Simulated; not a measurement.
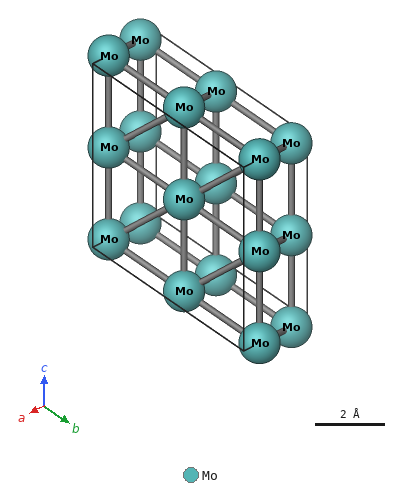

Figure 1. The structure (ball-and-stick view of the cell of the calculation, seen slightly off an axis). An atom can appear more than once, as a periodic image. Near neighbours in the periodic cell (some may lie outside the picture): Mo has 8 Mo at 2.53 to 2.75 Å.

**Mo: single-point calculation**

System: Mo (8 atoms in the cell).
Method: DFT r2SCAN, scalar-relativistic, plane waves, PAW, no spin polarisation.

The structure derives from a Materials Project entry. It belongs to a series of runs on one base structure; here: the relaxed cell repeated 8 times.

## The input
```yaml
crystal:
  lattice:
    - [0.0, 0.0, 5.0678010736]
    - [2.7488179334, -4.7610923215, 0.0]
    - [2.7488179334, 4.7610923215, 0.0]
  atoms:
    - { symbol: Mo, position: [0.25, 0.5, 0.0] }
    - { symbol: Mo, position: [0.75, 0.5, 0.0] }
    - { symbol: Mo, position: [0.25, 0.0, 0.0] }
    - { symbol: Mo, position: [0.75, 0.0, 0.0] }
    - { symbol: Mo, position: [0.25, 0.5, 0.5] }
    - { symbol: Mo, position: [0.75, 0.5, 0.5] }
    - { symbol: Mo, position: [0.25, 0.0, 0.5] }
    - { symbol: Mo, position: [0.75, 0.0, 0.5] }
basis:
  ecutwfc: 500
kpoints:
  mp_grid: { grid: [12, 12, 12] }
hamiltonian:
  xc: r2scan
scf:
  occupations: { method: gaussian, width: 0.15 }
output:
  forces: true
  stress: true
  eigenvalues: true
  write_density: true
  write_potential: true
  elf: true
  volumetric_format: npy
```

Run as:
```bash
dft run input.yaml --threads 2 --pin off --max-ram 5120MiB --backend cpu --events-out ev --progress --plain --runs-dir out
```

## Log
```
Engine: dft, x86_64-unknown-linux-gnu
Pseudopotentials: kind: paw
Pseudopotential: Mo, paw, valence charge 14, recommended cutoff 500 eV (meta_gga), Mo.paw
Functional definition: r2SCAN
  parameter k0 = 0.174
  parameter k1 = 0.065
  parameter a1 = 4.9479
  exchange = r2scan_x(k0 = k0, k1 = k1, a1 = a1)
  correlation = r2scan_c
Crystal: 8 atoms, lattice volume = 132.648 Å³
Basis set: ecut = 500 eV, 3373 PW (Γ), exchange–correlation on 160×180×180 points (64 copies of the dense FFT grid, shifted against one another)
Bands: 68, of which v1, the nominal top of the filled ones, is band 56 counted from 1 (55 counted from 0)
Symmetry: 192 space group operations
Space group: P6/mmm (ITA 191), of the structure as read, at distance tolerance 5.1e-5 Å
k-points: 133 of 1728
Non-local potential: Mo, projectors of the file, l = 0: 3, l = 1: 2, l = 2: 2, l = 3: 1
PAW form: soft (Blöchl's): semilocal exchange-correlation on the pseudo side does not see the compensation charge
PAW frozen core: Mo, regenerated for the run's functional (the file was generated under x = pbe(κ = 0.804, μ = 0.2195149727645171), c = pbe(β = 0.06672455060314922))
PAW one-centre angular grid: Mo, 590 points (default); XC on 160 Gauss nodes
Initial density: superposition of atomic densities (neutral atoms: chi_scale 0, normalization atom), corrected by the library's trained network
Initial wavefunctions: pseudopotential atomic-orbital guess
Functional: x = r2scan, c = r2scan; τ floored in thin density (d = 2e-4 eV/Å³)
SCF iter   1: F=—  HF=-39733.340366 eV  |F-HF|=—  |Δ(HF+E_count)|=         —  Δρ=1.20e-2  dr2=1.19e-1  dr2_τ=1.19e-1  ethr=1.77e-3  ⟨swp⟩=4.8  Hψ=29623  notcnv=0
preconditioner: auto → Kerker (q_TF=auto, 2.652 Å⁻¹)  [metal: Δε(μ)=0.007 eV  Ē_g=4.260 eV  σ=0.150 eV  W_gap=0.03  n_scr=46 (ndim 8)  ℏωp=22.3 eV  f_vac=0.000  D(μ)=7.56/eV (n_scr^D=70)]
SCF iter   2: F=—  HF=-39733.340242 eV  |F-HF|=—  |Δ(HF+E_count)|=   1.25e-4  Δρ=6.47e-3  dr2=3.06e-2  dr2_τ=1.25e-3  ethr=1.06e-4  ⟨swp⟩=2.2  Hψ=17085  notcnv=0  defer=5
SCF iter   3: F=—  HF=-39733.337629 eV  |F-HF|=—  |Δ(HF+E_count)|=   2.61e-3  Δρ=8.13e-4  dr2=3.95e-4  dr2_τ=1.39e-5  ethr=2.73e-5  ⟨swp⟩=2.6  Hψ=15918  notcnv=0  defer=5
SCF iter   4: F=—  HF=-39733.338000 eV  |F-HF|=—  |Δ(HF+E_count)|=   3.71e-4  Δρ=1.90e-4  dr2=2.09e-5  dr2_τ=4.18e-6  ethr=3.53e-7  ⟨swp⟩=2.0  Hψ=12798  notcnv=0  defer=5
SCF iter   5: F=—  HF=-39733.338078 eV  |F-HF|=—  |Δ(HF+E_count)|=   7.85e-5  Δρ=2.96e-5  dr2=7.82e-7  dr2_τ=1.47e-7  ethr=1.86e-8  ⟨swp⟩=2.3  Hψ=15745  notcnv=0  defer=5
SCF iter   6: F=-39733.338079 eV  HF=-39733.338079 eV  |F-HF|=9.74e-9  |Δ(HF+E_count)|=   6.80e-7  Δρ=5.11e-6  dr2=2.49e-8  dr2_τ=6.55e-9  ethr=8.93e-11  ⟨swp⟩=12.2  Hψ=58923  notcnv=0
SCF 1 converged in 6 iterations: F = -39733.338079 eV  dr2 = 2.49e-8
  greatest PAW one-centre occupation: 0.997 electrons in one spin orbital (limit 2), on the Mo atom at site 7 (counted from 0), in its partial waves of l = 0
SCF converged after 6 iterations
Free energy (F): -39733.338079 eV
Harris-Foulkes:  -39733.338079 eV  (|F-HF|=9.74e-9)
Internal energy: -39733.251931 eV  (E = F + TS)
E sigma→0 (E₀):  -39733.295005 eV
Entropy (-TS):   -0.086149 eV (-10.769 meV/atom)
Fermi energy:    19.573535 eV
--- Per-component energies (eV) ---
  E_band       = -678.926437
  E_kinetic    = 3527.529831
  E_local      = -6874.450508  (includes V_loc(G=0)·N_el)
  E_nonlocal   = 1153.758964
  E_hartree    = 2293.672250
  E_xc         = -1424.201664
  E_vxc        = -2045.805165  (∫ρ·V_xc dr)
  E_paw        = -25743.026859  (= ΣΔE_a)
  E_vpaw       = -1163.827917  (= ΣTr[D̂ρ^β])
  E_aug_tail   = 0.000023  (compensation charges beyond the density's cutoff)
  E_vtau       = 136.520118  (kinetic-family band-sum trace: ∫τ·v_τ [+ j·A + Jᵃ·Aᵃ] dr)
  E_ewald      = -12664.764340
  E_core_change = -1.769629  (= ΣΔE_core)
  E_smearing   = -0.086149  (= −TS)
  E_closure    = 0.000000  (closes the sum)
  Σ components = -39733.338079   (vs F -39733.338079, Δ=0.00e0)
--- Forces (eV/Å), atoms counted from 1 ---
  atom   1  Mo     0.00000000     0.00000000    -0.00000000
  atom   2  Mo     0.00000000    -0.00000000    -0.00000000
  atom   3  Mo     0.00000000     0.00000000     0.00000000
  atom   4  Mo     0.00000000     0.00000000    -0.00000000
  atom   5  Mo    -0.00000000     0.00000000    -0.00000000
  atom   6  Mo    -0.00000000    -0.00000000    -0.00000000
  atom   7  Mo     0.00000000    -0.00000000     0.00000000
  atom   8  Mo    -0.00000000     0.00000000    -0.00000000
  max |Σ_I F_I| component: 1.23e-28 eV/Å
--- Stress (GPa, compression-positive) ---
        0.707675       0.000000       0.000000
        0.000000       0.707675      -0.000000
       -0.000000      -0.000000      -1.894615
  P = ⅓ Tr σ = -0.1598 GPa (-1.598 kbar)
--- Band table (eV; the first three rows and the last of 133) ---
  k-point 0: bands = ["-43.4690", "-43.2350", "-43.2350", "-43.2350", "-43.1850", "-42.9633", "-42.9633", "-42.9633", "-17.7613", "-17.4920", "-17.4920", "-17.4920", "-17.3924", "-17.3924", "-17.3924", "-17.1069", "-17.1069", "-17.1069", "-16.3045", "-16.3045", "-16.3045", "-16.1045", "-16.1045", "-16.1045", "-15.9794", "-15.9794", "-15.8259", "-15.7990", "-15.7990", "-15.6741", "-15.6741", "-15.6741", "12.4011", "14.0095", "14.0095", "14.0095", "14.3922", "14.3922", "14.3922", "14.8611", "15.7264", "16.0873", "16.0873", "16.0873", "16.0956", "16.0956", "16.0956", "18.6020", "18.6020", "19.0895", "19.0895", "19.0895", "19.5032", "19.5032", "19.5364", "20.3795", "20.3795", "20.4560", "20.4560", "20.4560", "20.8935", "20.8935", "20.8935", "23.3119", "23.3119", "23.3119", "23.9647", "23.9647"]
  k-point 1: bands = ["-43.4651", "-43.2391", "-43.2350", "-43.2350", "-43.1813", "-42.9671", "-42.9633", "-42.9633", "-17.7569", "-17.4967", "-17.4920", "-17.4920", "-17.3794", "-17.3794", "-17.3698", "-17.0948", "-17.0948", "-17.0858", "-16.3194", "-16.3194", "-16.2991", "-16.1182", "-16.1182", "-16.0994", "-16.0052", "-15.9851", "-15.8233", "-15.8226", "-15.8043", "-15.6767", "-15.6741", "-15.6741", "12.4728", "14.0473", "14.0473", "14.0567", "14.4209", "14.4676", "14.4676", "14.8904", "15.8080", "16.0577", "16.0935", "16.0935", "16.1224", "16.1686", "16.1686", "18.5284", "18.6665", "18.9656", "18.9656", "19.0208", "19.1087", "19.4495", "19.5651", "20.2906", "20.2906", "20.2943", "20.3541", "20.9187", "20.9187", "20.9213", "20.9337", "23.2736", "23.2736", "23.3223", "23.8664", "23.8919"]
  k-point 2: bands = ["-43.4537", "-43.2510", "-43.2351", "-43.2351", "-43.1704", "-42.9784", "-42.9633", "-42.9633", "-17.7437", "-17.5104", "-17.4921", "-17.4921", "-17.3419", "-17.3419", "-17.3033", "-17.0600", "-17.0600", "-17.0238", "-16.3623", "-16.3623", "-16.2833", "-16.1574", "-16.1574", "-16.0845", "-16.0804", "-16.0018", "-15.8917", "-15.8200", "-15.8158", "-15.6844", "-15.6742", "-15.6742", "12.6817", "14.1571", "14.1571", "14.1978", "14.5000", "14.6902", "14.6902", "14.9772", "15.9509", "16.0441", "16.0881", "16.0881", "16.2257", "16.4092", "16.4092", "18.2669", "18.3256", "18.6375", "18.6375", "18.8584", "19.1655", "19.3045", "19.7489", "19.8473", "19.8473", "19.8536", "20.2804", "20.9915", "20.9915", "21.0528", "21.7508", "23.1653", "23.1653", "23.1838", "23.1838", "23.3531"]
  k-point 132: bands = ["-43.1876", "-43.1876", "-43.1876", "-43.1876", "-43.1876", "-43.1876", "-43.0720", "-43.0720", "-16.8491", "-16.8491", "-16.8491", "-16.8491", "-16.7282", "-16.7282", "-16.7282", "-16.7282", "-16.7282", "-16.7282", "-16.6690", "-16.6690", "-16.6690", "-16.6690", "-16.6690", "-16.6690", "-16.5936", "-16.5936", "-16.1610", "-16.1610", "-16.1610", "-16.1610", "-16.1610", "-16.1610", "15.7226", "15.7226", "15.7226", "15.7226", "15.7226", "15.7226", "16.8154", "16.8154", "16.8154", "16.8154", "17.3118", "17.3118", "17.3118", "17.3118", "17.3118", "17.3118", "18.0695", "18.0695", "18.0695", "18.0695", "18.0695", "18.0695", "19.6917", "19.6917", "19.6917", "19.6917", "19.9557", "19.9557", "20.5796", "20.5796", "20.5796", "20.5796", "20.5796", "20.5796", "20.9297", "20.9297"]
```

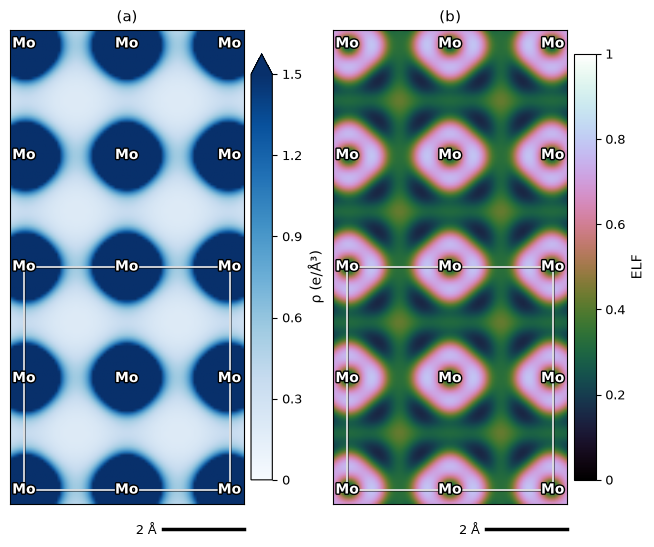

Figure 2. (a) valence electron density; (b) electron localisation function on the (001) plane of the calculation cell. Atoms in the plane: Mo. Mo–Mo (2.75 Å): ρ at the midpoint is about 0.37 e/Å³; the ELF is about 0.30 at the midpoint; no localised pair between them. Away from the nuclei the density in this plane falls to 0.19 e/Å³ at its lowest. The strong features right at Mo lie inside the PAW spheres (semicore, d or f shells) and say nothing about bonding. In a PAW calculation such maps are meaningful between the atoms, not at the nuclei.

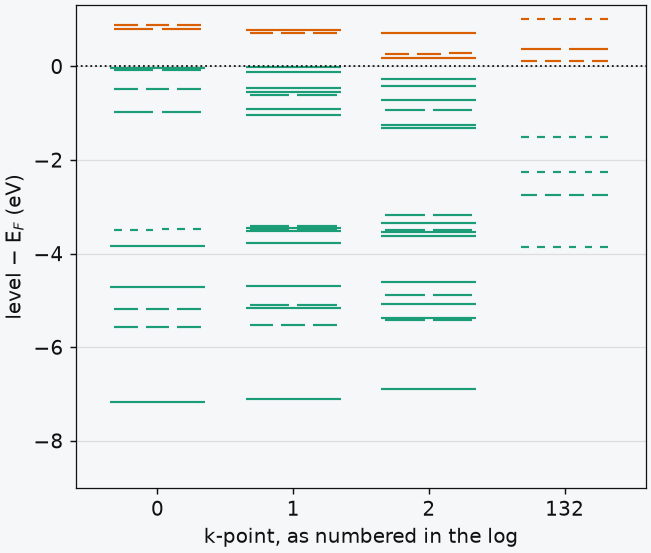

Figure 3. Kohn–Sham levels near the Fermi level (dotted) at the few k-points that the log prints; levels within 0.02 eV of each other stand side by side. The system is metallic on the full mesh.

## Results in brief

| quantity | value |
| --- | --- |
| outcome | converged |
| space group (tolerance 0.01 Å) | P6/mmm (191) |
| electrons treated | 112 |
| free energy | −39733.3381 eV |
| Fermi energy | 19.574 eV |
| gap on the k-point mesh | none (metallic) |
| pressure | −0.16 GPa |
| largest force (length of the vector) | under 0.001 eV/Å |
| hardware | 2 threads of Intel Xeon (Granite Rapids), 192 GiB of memory available, shared host |
| wall time | 34 s (CPU time 67 s) |
| peak memory | 1.4 GiB |
